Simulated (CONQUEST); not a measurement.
System: ZrSnTe, space group P4/nmm (No. 129).

The given structure:
```
Te Sn Zr
1.0
     4.09708    0.00000    0.00000
     0.00000    4.09708    0.00000
     0.00000    0.00000    8.78584
Te Sn Zr
2 2 2
Cartesian
  2.0485 0.0000 5.4421
  0.0000 2.0485 3.3438
  2.0485 2.0485 0.0000
  0.0000 0.0000 0.0000
  2.0485 0.0000 2.3156
  0.0000 2.0485 6.4702
```

Calculation (CONQUEST 1.3): DFT in numerical atomic orbitals with pseudopotentials, no spin polarisation; energies at scaled volumes of the given cell, shape and fractions fixed, counted from the fit's minimum, third-order Birch-Murnaghan fit. Level: PBE.

```tsv
setting	value
k mesh	7×7×3
occupations	Fermi–Dirac
smearing width	0.05 eV
potentials	PseudoDojo NC PBE
program settings	basis DZP, grid points 40,40,96
```

What does the calculation give for the energy and pressure against volume? The volume takes the values 23.11, 23.60, 24.09, 24.58, 25.07, 25.56, 26.05 Å³/atom.

A third-order Birch–Murnaghan fit gives V0 = 25.07 Å³/atom, B0 = 81.1 GPa and B′ = 5.5. The energy is 46.52 meV/atom at volume 23.11 Å³/atom and 8.92 meV/atom at 26.05 Å³/atom; the lowest computed point is at volume 25.07 Å³/atom (−0.05 meV/atom). The pressure falls from 8.29 GPa at volume 23.11 Å³/atom to −2.74 GPa at 26.05 Å³/atom, and changes sign near 25.05 Å³/atom.

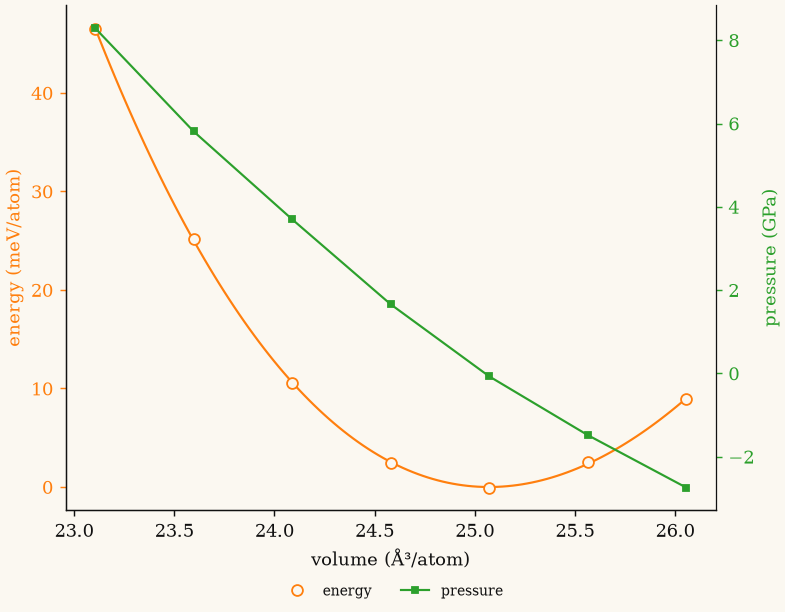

Note: shape and atomic fractions are frozen while scaling, which makes layered, chain and framework solids too stiff.

The PBE equation of state behind this took 13 min of wall time on one thread of AMD EPYC 7B13 (Zen 3). The host was shared with other jobs.
